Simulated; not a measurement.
**Geometry relaxation of MnAl$_{2}$O$_{4}$ (part 1 of 2)**

- system: MnAl$_{2}$O$_{4}$ (Fd-3m, 14 atoms in the cell)
- method: DFT r2SCAN, scalar-relativistic, plane waves, PAW, spin-polarised

The structure derives from a Materials Project entry. Figures and captions count atoms from 1; the log counts them from 0 in places.

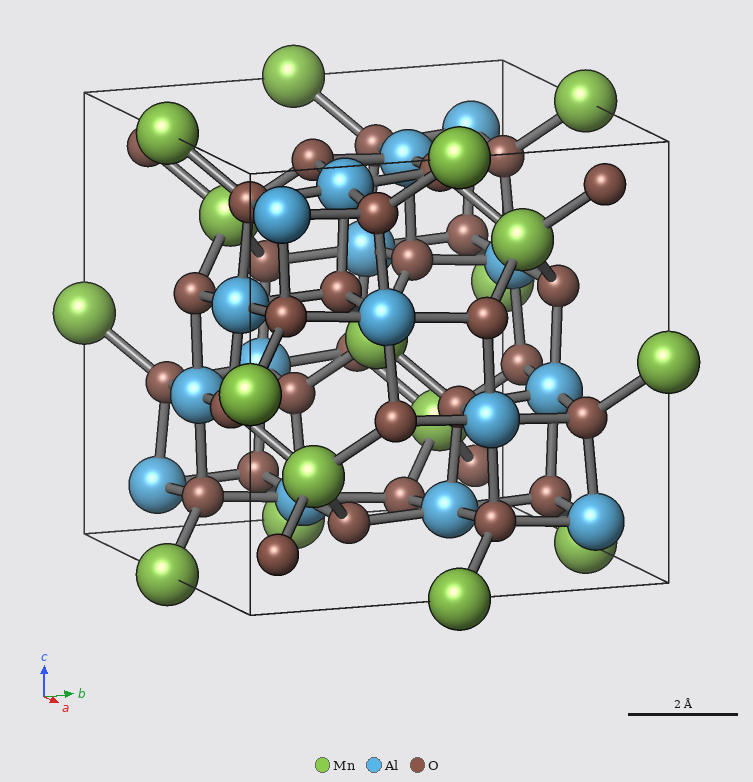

The starting structure (ball-and-stick view of the cell 4 times as large as that of the calculation, set on its symmetry axes, seen slightly off an axis). Near neighbours in the crystal (not all of them lie inside the picture): Mn has 4 O at 2.02 Å; Al has 6 O at 1.94 Å; O has 3 Al at 1.94 Å and 1 Mn at 2.02 Å.

### The input
```yaml
crystal:
  lattice:
    - [0.0, 4.1338583989, 4.1338583989]
    - [4.1338583989, 0.0, 4.1338583989]
    - [4.1338583989, 4.1338583989, 0.0]
  atoms:
    - { symbol: Mn, position: [0.75, 0.75, 0.75], spin: 5.0 }
    - { symbol: Mn, position: [0.5, 0.5, 0.5], spin: 5.0 }
    - { symbol: Al, position: [0.125, 0.125, 0.625] }
    - { symbol: Al, position: [0.625, 0.125, 0.125] }
    - { symbol: Al, position: [0.125, 0.125, 0.125] }
    - { symbol: Al, position: [0.125, 0.625, 0.125] }
    - { symbol: O, position: [0.891015755, 0.891015755, 0.891015755] }
    - { symbol: O, position: [0.358984245, 0.9230472651, 0.358984245] }
    - { symbol: O, position: [0.3269527349, 0.891015755, 0.891015755] }
    - { symbol: O, position: [0.891015755, 0.891015755, 0.3269527349] }
    - { symbol: O, position: [0.358984245, 0.358984245, 0.358984245] }
    - { symbol: O, position: [0.891015755, 0.3269527349, 0.891015755] }
    - { symbol: O, position: [0.358984245, 0.358984245, 0.9230472651] }
    - { symbol: O, position: [0.9230472651, 0.358984245, 0.358984245] }
basis:
  ecutwfc: 500
  ecutrho_ratio: 4
kpoints:
  mp_grid: { grid: [4, 4, 4] }
hamiltonian:
  xc: r2scan
scf:
  occupations: { method: gaussian, width: 0.05 }
output:
  forces: true
  stress: true
  eigenvalues: true
  populations: true
magnetization:
  spin_polarized: true
relax:
  f_tol: 0.02
  max_steps: 40
```

Run on 4 threads of Intel Xeon (Sapphire Rapids), 64 GiB of memory available, shared host.

Launch command:
```bash
dft run input.yaml --threads 4 --pin off --max-ram 10240MiB --backend cpu --events-out ev --progress --plain --runs-dir out
```

### Log
```
Warning: output.stress: scf.convergence.dr2_threshold = 1e-7 eV (the SCF's general default) is looser than the 1.4e-9 eV advised for a printed stress (1e-10 eV for each atom of the cell: 14). What an SCF threshold leaves in a stress goes as its square root, and in the free energy as the threshold itself, and one threshold admits the most on a small cell: of the crystals measured, under no hybrid functional and no lock of the moments, on runs that ended without the residual-converged pass, on stresses that held no estimate of that error, the worst erred by over 100 MPa in a component at 1e-7 eV an atom and by under 5 at 1e-10. Every solve of this run answers to scf.convergence.dr2_threshold, and the tensor of one is reported: a single SCF on the reported geometry and on this run's grids (its basis.xc_grid and basis.ecutrho_ratio typed), with scf.convergence.dr2_threshold at 1.4e-9 eV or tighter, prints it and tightens no other solve. Else set scf.convergence.dr2_threshold to 1.4e-9 eV or tighter. The threshold is an SCF's pass mark: one that does not reach it within its budget of iterations ends unconverged, or closes short of it on a stop that the run arms, and scf.convergence.dr2_threshold's page says what that costs each kind of run
Engine: dft, x86_64-unknown-linux-gnu
Pseudopotentials: kind: paw
Pseudopotential: Mn, paw, valence charge 15, recommended cutoff 500 eV (meta_gga), Mn.paw
Pseudopotential: Al, paw, valence charge 3, recommended cutoff 500 eV (meta_gga), Al.paw
Pseudopotential: O, paw, valence charge 6, recommended cutoff 500 eV (meta_gga), O.paw
Functional definition: r2SCAN
  parameter k0 = 0.174
  parameter k1 = 0.065
  parameter a1 = 4.9479
  exchange = r2scan_x(k0 = k0, k1 = k1, a1 = a1)
  correlation = r2scan_c
Crystal: 14 atoms, lattice volume = 141.285 Å³
Basis set: ecut = 500 eV, 3647 PW (Γ), exchange–correlation on 180×180×180 points (64 copies of the dense FFT grid, shifted against one another)
Bands: 64, of which v1, the nominal top of the filled ones, is band 45 counted from 1 (44 counted from 0)
Symmetry: 48 space group operations
Space group: Fd-3m (ITA 227), of the structure as read, at distance tolerance 5.2e-5 Å
Magnetic group: BNS 227.128 (UNI 1630), of the structure as read, at distance tolerance 5.2e-5 Å
k-points: 8 of 64
Non-local potential: Mn, projectors of the file, l = 0: 3, l = 1: 2, l = 2: 3, l = 3: 1
Non-local potential: Al, projectors of the file, l = 0: 2, l = 1: 2, l = 2: 1
Non-local potential: O, projectors of the file, l = 0: 2, l = 1: 2, l = 2: 1
PAW form: soft (Blöchl's): semilocal exchange-correlation on the pseudo side does not see the compensation charge
PAW frozen core: Mn, regenerated for the run's functional (the file was generated under x = pbe(κ = 0.804, μ = 0.2195149727645171), c = pbe(β = 0.06672455060314922))
PAW frozen core: Al, regenerated for the run's functional (the file was generated under x = pbe(κ = 0.804, μ = 0.2195149727645171), c = pbe(β = 0.06672455060314922))
PAW frozen core: O, regenerated for the run's functional (the file was generated under x = pbe(κ = 0.804, μ = 0.2195149727645171), c = pbe(β = 0.06672455060314922))
PAW one-centre angular grid: Mn, 590 points (default); XC on 160 Gauss nodes
PAW one-centre angular grid: Al, 302 points (default); XC on 160 Gauss nodes
PAW one-centre angular grid: O, 302 points (default); XC on 160 Gauss nodes
Initial density: superposition of atomic densities (chi_scale 0.1, normalization cell, long waves kept (reshape's long-wave potential 0.21 eV rms))
Starting moments: Σ|m| = 10 μB on 2 of 14 sites
Initial wavefunctions: pseudopotential atomic-orbital guess
Functional: x = r2scan, c = r2scan; τ floored in thin density (d = 2e-4 eV/Å³)
SCF iter   1: F=—  HF=-14544.714432 eV  |F-HF|=—  |Δ(HF+E_count)|=         —  Δρ=9.15e-2 (↑9.15e-2 ↓6.53e-2)  dr2=3.50e1  dr2_τ=2.87e-1  dr2_m=4.11e-1  M=10.000 μB ∫|m|=10.000 μB  β_m=1.00  ethr=3.10e-3  ⟨swp⟩=6.9  Hψ=4241  notcnv=0  defer=16
Mixer restart at iter 1: flushing history
preconditioner: auto → Resta (q_TF=auto, 2.531 Å⁻¹)  ε∞=4.1  [insulator: Δε(μ)=2.297 eV  Ē_g=15.273 eV  σ=0.050 eV  W_gap=1.00  n_scr=50 (ndim 8)  ℏωp=26.9 eV  f_vac=0.000  D(μ)=0.00/eV (n_scr^D=0)  ε∞_Penn≈4.1]
spin=Collinear: Resta preconditioning applied to the charge; magnetization (m = ρ↑ − ρ↓) channel mixes plain (no charge-response kernel on spin).
SCF iter   2: F=—  HF=-14539.659154 eV  |F-HF|=—  |Δ(HF+E_count)|=    5.06e0  Δρ=4.28e-2 (↑3.79e-2 ↓4.28e-2)  dr2=1.14e1  dr2_τ=1.15e-1  dr2_m=2.03e-2  M=10.000 μB ∫|m|=10.010 μB  β_m=1.00  ethr=3.10e-3  ⟨swp⟩=3.0  Hψ=2151  notcnv=0  defer=174  κ⁻¹=1.0e0(r=1)
SCF iter   3: F=—  HF=-14538.595861 eV  |F-HF|=—  |Δ(HF+E_count)|=    1.06e0  Δρ=1.94e-2 (↑1.94e-2 ↓1.59e-2)  dr2=1.16e0  dr2_τ=1.53e-2  dr2_m=6.67e-2  M=10.000 μB ∫|m|=10.033 μB  β_m=1.00  ethr=3.10e-3  ⟨swp⟩=3.4  Hψ=2111  notcnv=0  defer=176  κ⁻¹=3.9e-2(r=2)
SCF iter   4: F=—  HF=-14538.340784 eV  |F-HF|=—  |Δ(HF+E_count)|=   2.55e-1  Δρ=1.24e-2 (↑9.78e-3 ↓1.24e-2)  dr2=3.62e-1  dr2_τ=1.04e-2  dr2_m=1.47e-2  M=10.000 μB ∫|m|=10.024 μB  β_m=1.00  ethr=1.29e-3  ⟨swp⟩=2.8  Hψ=1717  notcnv=0  defer=171  κ⁻¹=9.8e-3(r=3)
SCF iter   5: F=—  HF=-14538.400834 eV  |F-HF|=—  |Δ(HF+E_count)|=   6.00e-2  Δρ=5.40e-3 (↑5.20e-3 ↓5.40e-3)  dr2=8.56e-2  dr2_τ=2.39e-3  dr2_m=1.81e-4  M=10.000 μB ∫|m|=10.018 μB  β_m=1.00  ethr=4.03e-4  ⟨swp⟩=2.5  Hψ=1510  notcnv=0  defer=171  κ⁻¹=5.1e-3(r=4)
SCF iter   6: F=—  HF=-14538.438597 eV  |F-HF|=—  |Δ(HF+E_count)|=         —  Δρ=1.58e-3 (↑1.58e-3 ↓1.29e-3)  dr2=7.14e-3  dr2_τ=2.31e-4  dr2_m=2.15e-4  M=10.000 μB ∫|m|=10.015 μB  β_m=1.00  ethr=9.51e-5  ⟨swp⟩=2.6  Hψ=1880  notcnv=0  defer=171
Mixer restart at iter 6: flushing history
SCF iter   7: F=—  HF=-14538.436627 eV  |F-HF|=—  |Δ(HF+E_count)|=   1.97e-3  Δρ=1.35e-3 (↑1.35e-3 ↓1.10e-3)  dr2=6.28e-3  dr2_τ=1.33e-4  dr2_m=4.68e-5  M=10.000 μB ∫|m|=10.016 μB  β_m=1.00  ethr=7.94e-6  ⟨swp⟩=2.0  Hψ=1297  notcnv=0  defer=171  κ⁻¹=1.0e0(r=1)
SCF iter   8: F=—  HF=-14538.436552 eV  |F-HF|=—  |Δ(HF+E_count)|=   7.44e-5  Δρ=9.35e-4 (↑9.25e-4 ↓9.35e-4)  dr2=3.81e-3  dr2_τ=8.12e-5  dr2_m=9.91e-7  M=10.000 μB ∫|m|=10.016 μB  β_m=1.00  ethr=6.98e-6  ⟨swp⟩=1.5  Hψ=1109  notcnv=0  defer=171  κ⁻¹=3.2e-1(r=2)
SCF iter   9: F=—  HF=-14538.436603 eV  |F-HF|=—  |Δ(HF+E_count)|=   5.10e-5  Δρ=1.63e-4 (↑1.63e-4 ↓1.38e-4)  dr2=4.21e-5  dr2_τ=1.42e-6  dr2_m=4.67e-6  M=10.000 μB ∫|m|=10.015 μB  β_m=1.00  ethr=4.23e-6  ⟨swp⟩=2.0  Hψ=1519  notcnv=0  defer=171  κ⁻¹=3.7e-3(r=3)
SCF iter  10: F=—  HF=-14538.436674 eV  |F-HF|=—  |Δ(HF+E_count)|=   7.08e-5  Δρ=1.39e-4 (↑1.39e-4 ↓9.06e-5)  dr2=3.32e-5  dr2_τ=4.98e-7  dr2_m=1.45e-6  M=10.000 μB ∫|m|=10.015 μB  β_m=1.00  ethr=4.68e-8  ⟨swp⟩=2.0  Hψ=1744  notcnv=0  defer=171  κ⁻¹=4.4e-4(r=4)
SCF iter  11: F=—  HF=-14538.436737 eV  |F-HF|=—  |Δ(HF+E_count)|=   6.26e-5  Δρ=5.90e-5 (↑5.90e-5 ↓4.20e-5)  dr2=8.55e-6  dr2_τ=1.00e-7  dr2_m=2.26e-7  M=10.000 μB ∫|m|=10.015 μB  β_m=1.00  ethr=3.69e-8  ⟨swp⟩=1.9  Hψ=1436  notcnv=0  defer=171  κ⁻¹=1.9e-4(r=5)
SCF iter  12: F=—  HF=-14538.436747 eV  |F-HF|=—  |Δ(HF+E_count)|=   1.03e-5  Δρ=1.54e-5 (↑1.54e-5 ↓1.33e-5)  dr2=1.45e-6  dr2_τ=1.21e-8  dr2_m=2.54e-8  M=10.000 μB ∫|m|=10.015 μB  β_m=1.00  ethr=9.50e-9  ⟨swp⟩=2.5  Hψ=1686  notcnv=0  defer=171  κ⁻¹=4.7e-5(r=6)
SCF iter  13: F=-14538.436746 eV  HF=-14538.436746 eV  |F-HF|=1.44e-7  |Δ(HF+E_count)|=   8.94e-7  Δρ=7.39e-6 (↑7.39e-6 ↓7.10e-6)  dr2=2.56e-7  dr2_τ=4.42e-9  dr2_m=2.08e-8  M=10.000 μB ∫|m|=10.015 μB  ethr=1.61e-9  ⟨swp⟩=10.1  Hψ=4906  notcnv=0
SCF 1 converged in 13 iterations: F = -14538.436746 eV  dr2 = 2.56e-7
  greatest PAW one-centre occupation: 1.006 electrons in one spin orbital (limit 2), on the Mn atom at site 1 (counted from 0), in its partial waves of l = 1
relax step   1: F+E_penalty+E_count = -14538.43674587 eV  Δ(F+E_penalty+E_count) = +0.000e0 eV  max|allowed force component| = 1.362e-1 eV/Å  Δτ_max = 0.0000 Å  (13 SCF iters, dr2 threshold 1.00e-5 eV, accepted)
Initial density: handed on by an earlier stage of this run
Starting moments: Σ|m| = 10 μB on 2 of 14 sites; this step starts from the density that it was given
Initial wavefunctions: those handed on with the density
iter 1 solved again at ethr=3.30e-7 eV; its pass at ethr=3.10e-3 eV (dr2=2.97e-4 eV) is discarded
SCF iter   1: F=—  HF=-14538.442236 eV  |F-HF|=—  |Δ(HF+E_count)|=         —  Δρ=2.57e-4 (↑2.57e-4 ↓2.25e-4)  dr2=3.55e-4  dr2_τ=2.09e-3  dr2_m=1.39e-5  M=10.000 μB ∫|m|=10.016 μB  β_m=1.00  ethr=3.30e-7  ⟨swp⟩=2.0  Hψ=3056  notcnv=0  defer=168
preconditioner: auto → Resta (q_TF=auto, 2.531 Å⁻¹)  ε∞=4.0  [insulator: Δε(μ)=2.431 eV  Ē_g=15.462 eV  σ=0.050 eV  W_gap=1.00  n_scr=50 (ndim 8)  ℏωp=26.9 eV  f_vac=0.000  D(μ)=0.00/eV (n_scr^D=0)  ε∞_Penn≈4.0]
spin=Collinear: Resta preconditioning applied to the charge; magnetization (m = ρ↑ − ρ↓) channel mixes plain (no charge-response kernel on spin).
SCF iter   2: F=—  HF=-14538.442548 eV  |F-HF|=—  |Δ(HF+E_count)|=   3.11e-4  Δρ=1.75e-4 (↑1.66e-4 ↓1.75e-4)  dr2=1.91e-4  dr2_τ=1.09e-6  dr2_m=9.65e-7  M=10.000 μB ∫|m|=10.016 μB  β_m=1.00  ethr=3.30e-7  ⟨swp⟩=2.0  Hψ=1670  notcnv=0  defer=168  κ⁻¹=1.0e0(r=1)
SCF iter   3: F=—  HF=-14538.442623 eV  |F-HF|=—  |Δ(HF+E_count)|=   7.56e-5  Δρ=9.78e-5 (↑8.94e-5 ↓9.78e-5)  dr2=7.42e-5  dr2_τ=5.70e-7  dr2_m=3.01e-7  M=10.000 μB ∫|m|=10.016 μB  β_m=1.00  ethr=2.12e-7  ⟨swp⟩=1.7  Hψ=1296  notcnv=0  defer=168  κ⁻¹=1.9e-2(r=2)
SCF iter   4: F=—  HF=-14538.442707 eV  |F-HF|=—  |Δ(HF+E_count)|=   8.36e-5  Δρ=5.46e-5 (↑3.93e-5 ↓5.46e-5)  dr2=2.16e-5  dr2_τ=1.34e-7  dr2_m=1.76e-7  M=10.000 μB ∫|m|=10.016 μB  β_m=1.00  ethr=8.24e-8  ⟨swp⟩=2.0  Hψ=1454  notcnv=0  defer=168  κ⁻¹=1.5e-3(r=3)
SCF iter   5: F=—  HF=-14538.442730 eV  |F-HF|=—  |Δ(HF+E_count)|=   2.33e-5  Δρ=2.26e-5 (↑2.00e-5 ↓2.26e-5)  dr2=4.26e-6  dr2_τ=1.45e-8  dr2_m=5.55e-8  M=10.000 μB ∫|m|=10.016 μB  β_m=1.00  ethr=2.40e-8  ⟨swp⟩=2.1  Hψ=1568  notcnv=0  defer=168  κ⁻¹=5.5e-4(r=4)
SCF iter   6: F=—  HF=-14538.442732 eV  |F-HF|=—  |Δ(HF+E_count)|=   1.45e-6  Δρ=1.49e-5 (↑1.34e-5 ↓1.49e-5)  dr2=8.68e-7  dr2_τ=2.18e-8  dr2_m=4.62e-9  M=10.000 μB ∫|m|=10.016 μB  β_m=1.00  ethr=4.73e-9  ⟨swp⟩=2.2  Hψ=1430  notcnv=0  defer=168  κ⁻¹=6.6e-5(r=5)
SCF iter   7: F=-14538.442732 eV  HF=-14538.442731 eV  |F-HF|=7.12e-8  |Δ(HF+E_count)|=   1.58e-7  Δρ=7.10e-6 (↑4.43e-6 ↓7.10e-6)  dr2=7.94e-8  dr2_τ=3.83e-9  dr2_m=4.25e-9  M=10.000 μB ∫|m|=10.016 μB  ethr=9.64e-10  ⟨swp⟩=7.8  Hψ=4483  notcnv=0
SCF 2 converged in 7 iterations: F = -14538.442732 eV  dr2 = 7.94e-8
relax step   2: F+E_penalty+E_count = -14538.44273154 eV  Δ(F+E_penalty+E_count) = -5.986e-3 eV  max|allowed force component| = 4.235e-2 eV/Å  Δτ_max = 0.0048 Å  (7 SCF iters, dr2 threshold 1.16e-6 eV, accepted)
SCF iter   1: F=—  HF=-14538.443145 eV  |F-HF|=—  |Δ(HF+E_count)|=         —  Δρ=1.18e-4 (↑1.18e-4 ↓9.18e-5)  dr2=6.81e-5  dr2_τ=4.25e-4  dr2_m=1.69e-6  M=10.000 μB ∫|m|=10.016 μB  β_m=1.00  ethr=8.03e-7  ⟨swp⟩=2.0  Hψ=1994  notcnv=0  defer=109
preconditioner: auto → Resta (q_TF=auto, 2.531 Å⁻¹)  ε∞=4.0  [insulator: Δε(μ)=2.438 eV  Ē_g=15.458 eV  σ=0.050 eV  W_gap=1.00  n_scr=50 (ndim 8)  ℏωp=26.9 eV  f_vac=0.000  D(μ)=0.00/eV (n_scr^D=0)  ε∞_Penn≈4.0]
spin=Collinear: Resta preconditioning applied to the charge; magnetization (m = ρ↑ − ρ↓) channel mixes plain (no charge-response kernel on spin).
SCF iter   2: F=—  HF=-14538.443343 eV  |F-HF|=—  |Δ(HF+E_count)|=   1.98e-4  Δρ=7.80e-5 (↑7.14e-5 ↓7.80e-5)  dr2=4.05e-5  dr2_τ=2.40e-7  dr2_m=1.58e-7  M=10.000 μB ∫|m|=10.016 μB  β_m=1.00  ethr=7.57e-8  ⟨swp⟩=2.0  Hψ=1776  notcnv=0  defer=99  κ⁻¹=1.0e0(r=1)
SCF iter   3: F=—  HF=-14538.443358 eV  |F-HF|=—  |Δ(HF+E_count)|=   1.47e-5  Δρ=3.70e-5 (↑3.65e-5 ↓3.70e-5)  dr2=1.30e-5  dr2_τ=7.32e-8  dr2_m=1.87e-8  M=10.000 μB ∫|m|=10.016 μB  β_m=1.00  ethr=4.50e-8  ⟨swp⟩=2.1  Hψ=1427  notcnv=0  defer=98  κ⁻¹=2.3e-2(r=2)
SCF iter   4: F=—  HF=-14538.443370 eV  |F-HF|=—  |Δ(HF+E_count)|=   1.17e-5  Δρ=1.96e-5 (↑1.54e-5 ↓1.96e-5)  dr2=2.71e-6  dr2_τ=1.45e-8  dr2_m=3.00e-8  M=10.000 μB ∫|m|=10.016 μB  β_m=1.00  ethr=1.44e-8  ⟨swp⟩=2.0  Hψ=1482  notcnv=0  defer=100  κ⁻¹=8.9e-4(r=3)
SCF iter   5: F=—  HF=-14538.443371 eV  |F-HF|=—  |Δ(HF+E_count)|=   1.61e-6  Δρ=8.36e-6 (↑7.73e-6 ↓8.36e-6)  dr2=3.65e-7  dr2_τ=2.90e-9  dr2_m=8.10e-9  M=10.000 μB ∫|m|=10.016 μB  β_m=1.00  ethr=3.01e-9  ⟨swp⟩=2.2  Hψ=1587  notcnv=0  defer=100  κ⁻¹=1.7e-4(r=4)
SCF iter   6: F=—  HF=-14538.443371 eV  |F-HF|=—  |Δ(HF+E_count)|=   6.16e-8  Δρ=5.30e-6 (↑4.38e-6 ↓5.30e-6)  dr2=1.00e-7  dr2_τ=2.75e-9  dr2_m=1.42e-9  M=10.000 μB ∫|m|=10.016 μB  β_m=1.00  ethr=4.06e-10  ⟨swp⟩=1.6  Hψ=1246  notcnv=0  defer=100  κ⁻¹=4.4e-5(r=5)
SCF iter   7: F=-14538.443371 eV  HF=-14538.443371 eV  |F-HF|=1.10e-9  |Δ(HF+E_count)|=   4.96e-9  Δρ=2.81e-6 (↑2.15e-6 ↓2.81e-6)  dr2=1.85e-8  dr2_τ=4.32e-10  dr2_m=8.28e-10  M=10.000 μB ∫|m|=10.016 μB  ethr=1.11e-10  ⟨swp⟩=6.6  Hψ=4340  notcnv=0
SCF 3 converged in 7 iterations: F = -14538.443371 eV  dr2 = 1.85e-8
relax step   3: F+E_penalty+E_count = -14538.44337133 eV  Δ(F+E_penalty+E_count) = -6.398e-4 eV  max|allowed force component| = 2.984e-5 eV/Å  Δτ_max = 0.0022 Å  (7 SCF iters, accepted)
iter 1 solved again at ethr=8.73e-12 eV; its pass at ethr=3.10e-3 eV (dr2=7.86e-9 eV) is discarded
SCF iter   1: F=—  HF=-14538.443371 eV  |F-HF|=—  |Δ(HF+E_count)|=         —  Δρ=2.34e-6 (↑2.18e-6 ↓2.34e-6)  dr2=1.20e-8  dr2_τ=3.17e-10  dr2_m=5.64e-10  M=10.000 μB ∫|m|=10.016 μB  β_m=1.00  ethr=8.73e-12  ⟨swp⟩=2.0  Hψ=3462  notcnv=0
preconditioner: auto → Resta (q_TF=auto, 2.531 Å⁻¹)  ε∞=4.0  [insulator: Δε(μ)=2.430 eV  Ē_g=15.459 eV  σ=0.050 eV  W_gap=1.00  n_scr=50 (ndim 8)  ℏωp=26.9 eV  f_vac=0.000  D(μ)=0.00/eV (n_scr^D=0)  ε∞_Penn≈4.0]
spin=Collinear: Resta preconditioning applied to the charge; magnetization (m = ρ↑ − ρ↓) channel mixes plain (no charge-response kernel on spin).
SCF iter   2: F=-14538.443371 eV  HF=-14538.443371 eV  |F-HF|=1.42e-9  |Δ(HF+E_count)|=   1.42e-8  Δρ=2.11e-6 (↑1.54e-6 ↓2.11e-6)  dr2=1.24e-8  dr2_τ=3.74e-10  dr2_m=2.13e-10  M=10.000 μB ∫|m|=10.016 μB  ethr=8.73e-12  ⟨swp⟩=1.9  Hψ=2821  notcnv=0
SCF 4 converged in 2 iterations: F = -14538.443371 eV  dr2 = 1.24e-8
```

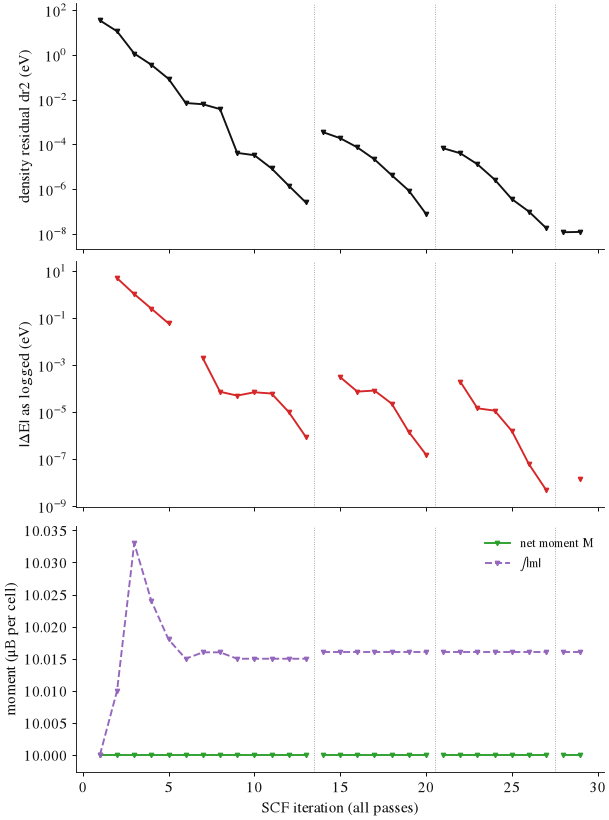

Convergence of the self-consistent field: density residual dr2, size of the energy change and magnetic moment against the SCF iteration. Dotted lines part the SCF passes that the log prints in full. The net moment stays at 10.0 μB per cell.

The r2SCAN relaxation behind this (14 atoms in its input) took 17 s on 4 threads of Intel Xeon Platinum 8488C (Sapphire Rapids). The machine was shared, and the program was a development build.
